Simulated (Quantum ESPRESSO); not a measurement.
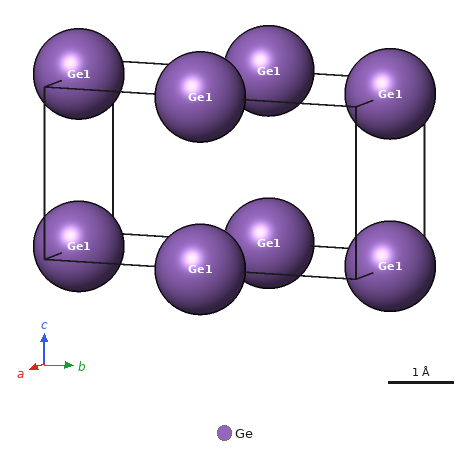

The structure as given in the input (spheres-only view of the cell 2 times as large as that of the calculation, set on its symmetry axes, seen slightly off an axis; atoms are numbered from 1 in the order of the input).

# Ge: relaxation of cell and atoms (part 1 of 2)

The run: relaxation of cell and atoms of Ge (Cmmm, 1 atom in the cell). Method and program: Kohn-Sham DFT of a periodic cell, rev-vdW-DF2, PseudoDojo 0.4.1 SR PBE standard, no spin polarisation (Quantum ESPRESSO 7.5).

The structure derives from a Materials Project entry.

Input file
```
&CONTROL
  calculation = 'vc-relax'
  prefix = 'pwscf'
  outdir = './tmp'
  pseudo_dir = './pseudo'
  tprnfor = .true.
  tstress = .true.
  disk_io = 'low'
  nstep = 40
  forc_conv_thr = 0.0004
  etot_conv_thr = 1d-05
/
&SYSTEM
  ibrav = 0
  nat = 1
  ntyp = 1
  ecutwfc = 78
  nbnd = 13
  input_dft = 'vdw-df2-b86r'
  occupations = 'smearing'
  smearing = 'fd'
  degauss = 0.00367493
/
&ELECTRONS
  conv_thr = 2d-10
  electron_maxstep = 120
  mixing_beta = 0.5
/
&IONS
  ion_dynamics = 'bfgs'
/
&CELL
  cell_dynamics = 'bfgs'
  press = 0
  press_conv_thr = 0.3
/
ATOMIC_SPECIES
Ge    72.6300 Ge.upf
CELL_PARAMETERS bohr
   2.6402289653   -4.9142630227    0.0000000000
   2.6402289653    4.9142630227    0.0000000000
   0.0000000000    0.0000000000    5.0989176110
ATOMIC_POSITIONS bohr
Ge     2.6402289653    0.0000000000    0.0000000000
K_POINTS automatic
11 11 10 0 0 0
```

Machine: 1 thread of Arm Neoverse V2, 24 GiB of memory available, shared host.

Launch command:
```bash
OMP_NUM_THREADS=1 pw.x -in pw.in > pw.out
```

Log
```
This program is part of the open-source Quantum ESPRESSO suite
     for quantum simulation of materials; please cite
         "P. Giannozzi et al., J. Phys.:Condens. Matter 21 395502 (2009);
         "P. Giannozzi et al., J. Phys.:Condens. Matter 29 465901 (2017);
         "P. Giannozzi et al., J. Chem. Phys. 152 154105 (2020);
          URL
     in publications or presentations arising from this work. More details at

     IMPORTANT: XC functional enforced from input :
     Exchange-correlation= VDW-DF2-B86R
                           (   1   4  26   0   2   0   0)
     Any further DFT definition will be discarded
     Please, verify this is what you really want

     Message from routine setup:
     using ibrav=0 with symmetry is DISCOURAGED, use correct ibrav instead

     G-vector sticks info
     --------------------
     sticks:   dense  smooth     PW     G-vecs:    dense   smooth      PW
     Sum         645     645    203                12313    12313    2275

     Using Slab Decomposition

     bravais-lattice index     =            0
     lattice parameter (alat)  =       5.5786  a.u.
     unit-cell volume          =     132.3147 (a.u.)^3
     number of atoms/cell      =            1
     number of atomic types    =            1
     number of electrons       =        14.00
     number of Kohn-Sham states=           13
     kinetic-energy cutoff     =      78.0000  Ry
     charge density cutoff     =     312.0000  Ry
     scf convergence threshold =      2.0E-10
     mixing beta               =       0.5000
     number of iterations used =            8  plain     mixing
     energy convergence thresh.=      1.0E-05
     force convergence thresh. =      4.0E-04
     press convergence thresh. =      3.0E-01
     Exchange-correlation= VDW-DF2-B86R
                           (   1   4  26   0   2   0   0)
     nstep                     =           40

     celldm(1)=   5.578601  celldm(2)=   0.000000  celldm(3)=   0.000000
     celldm(4)=   0.000000  celldm(5)=   0.000000  celldm(6)=   0.000000

     crystal axes: (cart. coord. in units of alat)
               a(1) = (   0.473278  -0.880913   0.000000 )
               a(2) = (   0.473278   0.880913   0.000000 )
               a(3) = (   0.000000   0.000000   0.914014 )

     reciprocal axes: (cart. coord. in units 2 pi/alat)
               b(1) = (  1.056462 -0.567593  0.000000 )
               b(2) = (  1.056462  0.567593 -0.000000 )
               b(3) = ( -0.000000  0.000000  1.094076 )

     PseudoPot. # 1 for Ge read from file:
     Ge.upf
     Pseudo is Norm-conserving + core correction, Zval = 14.0
     Generated using ONCVPSP code by D. R. Hamann
     Using radial grid of 1560 points,  6 beta functions with:
                l(1) =   0
                l(2) =   0
                l(3) =   1
                l(4) =   1
                l(5) =   2
                l(6) =   2

     atomic species   valence    mass     pseudopotential
     Ge               14.00    72.63000     Ge( 1.00)

      8 Sym. Ops., with inversion, found

   Cartesian axes

     site n.     atom                  positions (alat units)
         1        Ge     tau(   1) = (   0.4732780   0.0000000   0.0000000  )

     number of k points=   216  Fermi-Dirac smearing, width (Ry)=  0.0037

     Number of k-points >= 100: set verbosity='high' to print them.

     Dense  grid:    12313 G-vectors     FFT dimensions: (  32,  32,  30)

     Initial potential from superposition of free atoms

     starting charge      13.9992, renormalised to      14.0000

     %%%%%%%%%%%%%%%%%%%%%%%%%%%%%%%%%%%%%%%%%%%%%%%%%%%%%%%%%%%%%%%%%%%%%%%%
     %                                                                      %
     % You are using vdW-DF, which was implemented by the Thonhauser group. %
     % Please cite the following two papers that made this development      %
     % possible and the two reviews that describe the various versions:     %
     %                                                                      %
     %   T. Thonhauser et al., PRL 115, 136402 (2015).                      %
     %   T. Thonhauser et al., PRB 76, 125112 (2007).                       %
     %   K. Berland et al., Rep. Prog. Phys. 78, 066501 (2015).             %
     %   D.C. Langreth et al., J. Phys.: Condens. Matter 21, 084203 (2009). %
     %                                                                      %
     % If you are calculating stress with vdW-DF, please also cite:         %
     %                                                                      %
     %   R. Sabatini et al., J. Phys.: Condens. Matter 24, 424209 (2012).   %
     %                                                                      %
     %%%%%%%%%%%%%%%%%%%%%%%%%%%%%%%%%%%%%%%%%%%%%%%%%%%%%%%%%%%%%%%%%%%%%%%%

     %%%%%%%%%%%%%%%%%%%%%%%%%%%%%%%%%%%%%%%%%%%%%%%%%%%%%%%%%%%%%%%%%%%%%%%%
     %                                                                      %
     %  vdW-DF NEWS:                                                        %
     %                                                                      %
     %  * vdW-DF3 is now available. DOI: 10.1021/acs.jctc.0c00471           %
     %    use with input_dft = 'vdW-DF3-opt1' or 'vdW-DF3-opt2'             %
     %                                                                      %
     %  * Unscreened and range-separated hybrid vdW-DF-cx functionals       %
     %    DOI: 10.1063/1.4986522 and 10.1088/1361-648X/ac2ad2               %
     %    use with input_dft = 'vdW-DF-cx0'    and 'vdW-DF-ahcx'            %
     %  * Unscreened and range-separated hybrid vdW-DF2-b86r functionals    %
     %    DOI: 10.1063/1.4986522 and DOI: 10.1103/PhysRevX.12.041003        %
     %    use with input_dft = 'vdW-DF2-br0' and 'vdW-DF2-ahbr'             %
     %                                                                      %
     %%%%%%%%%%%%%%%%%%%%%%%%%%%%%%%%%%%%%%%%%%%%%%%%%%%%%%%%%%%%%%%%%%%%%%%%

     Starting wfcs are    9 randomized atomic wfcs +    4 random wfcs

     Self-consistent Calculation

     iteration #  1     ecut=    78.00 Ry     beta= 0.50
     Davidson diagonalization with overlap
     ethr =  1.00E-02,  avg # of iterations =  5.3

     Threshold (ethr) on eigenvalues was too large:
     Diagonalizing with lowered threshold

     Davidson diagonalization with overlap
     ethr =  3.86E-05,  avg # of iterations =  4.8

     total energy              =    -178.45691489 Ry
     estimated scf accuracy    <       0.00565720 Ry

     iteration #  2     ecut=    78.00 Ry     beta= 0.50
     Davidson diagonalization with overlap
     ethr =  4.04E-05,  avg # of iterations =  1.0

     total energy              =    -178.45737273 Ry
     estimated scf accuracy    <       0.00060354 Ry

     iteration #  3     ecut=    78.00 Ry     beta= 0.50
     Davidson diagonalization with overlap
     ethr =  4.31E-06,  avg # of iterations =  2.2

     total energy              =    -178.45748953 Ry
     estimated scf accuracy    <       0.00005501 Ry

     iteration #  4     ecut=    78.00 Ry     beta= 0.50
     Davidson diagonalization with overlap
     ethr =  3.93E-07,  avg # of iterations =  1.4

     total energy              =    -178.45749268 Ry
     estimated scf accuracy    <       0.00000355 Ry

     iteration #  5     ecut=    78.00 Ry     beta= 0.50
     Davidson diagonalization with overlap
     ethr =  2.54E-08,  avg # of iterations =  2.0

     total energy              =    -178.45749351 Ry
     estimated scf accuracy    <       0.00000004 Ry

     iteration #  6     ecut=    78.00 Ry     beta= 0.50
     Davidson diagonalization with overlap
     ethr =  3.13E-10,  avg # of iterations =  2.0

     total energy              =    -178.45749352 Ry
     estimated scf accuracy    <          1.5E-09 Ry

     iteration #  7     ecut=    78.00 Ry     beta= 0.50
     Davidson diagonalization with overlap
     ethr =  1.06E-11,  avg # of iterations =  2.0

     total energy              =    -178.45749352 Ry
     estimated scf accuracy    <          2.2E-10 Ry

     iteration #  8     ecut=    78.00 Ry     beta= 0.50
     Davidson diagonalization with overlap
     ethr =  1.58E-12,  avg # of iterations =  2.0

     End of self-consistent calculation

     Number of k-points >= 100: set verbosity='high' to print the bands.

     the Fermi energy is    11.2943 ev

!    total energy              =    -178.45749352 Ry
     estimated scf accuracy    <          6.9E-12 Ry
     smearing contrib. (-TS)   =      -0.00029530 Ry
     internal energy E=F+TS    =    -178.45719822 Ry

     The total energy is F=E-TS. E is the sum of the following terms:
     one-electron contribution =     -71.26738077 Ry
     hartree contribution      =      46.18598941 Ry
     xc contribution           =     -43.40291745 Ry
     ewald contribution        =    -109.97288941 Ry

     convergence has been achieved in   8 iterations

     Forces acting on atoms (cartesian axes, Ry/au):

     atom    1 type  1   force =     0.00000000    0.00000000    0.00000000

     Total force =     0.000000     Total SCF correction =     0.000000

     Computing stress (Cartesian axis) and pressure

          total   stress  (Ry/bohr**3)                   (kbar)     P=      -13.85
   0.00001474  -0.00000000   0.00000000            2.17       -0.00        0.00
  -0.00000000  -0.00022256   0.00000000           -0.00      -32.74        0.00
   0.00000000   0.00000000  -0.00007458            0.00        0.00      -10.97

     BFGS Geometry Optimization
     Energy error            =      1.8E-04 Ry
     Gradient error          =      0.0E+00 Ry/Bohr
     Cell gradient error     =      3.3E+01 kbar

     number of scf cycles    =   1
     number of bfgs steps    =   0

     enthalpy           new  =    -178.4574935194 Ry

     new trust radius        =       0.0128000659 bohr
     new conv_thr            =       0.0000000002 Ry

     new unit-cell volume =    131.38157 a.u.^3 (    19.46874 Ang^3 )
     density =      6.19480 g/cm^3

CELL_PARAMETERS (bohr)
   2.641202114  -4.886920624   0.000000000
   2.641202114   4.886920624   0.000000000
   0.000000000   0.000000000   5.089411107

ATOMIC_POSITIONS (bohr)
Ge               2.6412021141        0.0000000000        0.0000000000

     NEW-OLD atomic charge density approx. for the potential
     New effective cutoffs (rho, wfc):  314.57   78.86

     Self-consistent Calculation

     iteration #  1     ecut=    78.00 Ry     beta= 0.50
     Davidson diagonalization with overlap
     ethr =  1.00E-06,  avg # of iterations =  4.4

     Threshold (ethr) on eigenvalues was too large:
     Diagonalizing with lowered threshold

     Davidson diagonalization with overlap
     ethr =  8.39E-09,  avg # of iterations =  2.1

     total energy              =    -178.45765794 Ry
     estimated scf accuracy    <       0.00000115 Ry

     iteration #  2     ecut=    78.00 Ry     beta= 0.50
     Davidson diagonalization with overlap
     ethr =  8.24E-09,  avg # of iterations =  1.0

     total energy              =    -178.45765795 Ry
     estimated scf accuracy    <       0.00000017 Ry
```

Time and hardware: the rev-vdW-DF2 cell relaxation behind this took 5.4 min (wall time) on one thread of Arm Neoverse V2. The machine was shared, so the time is rough.
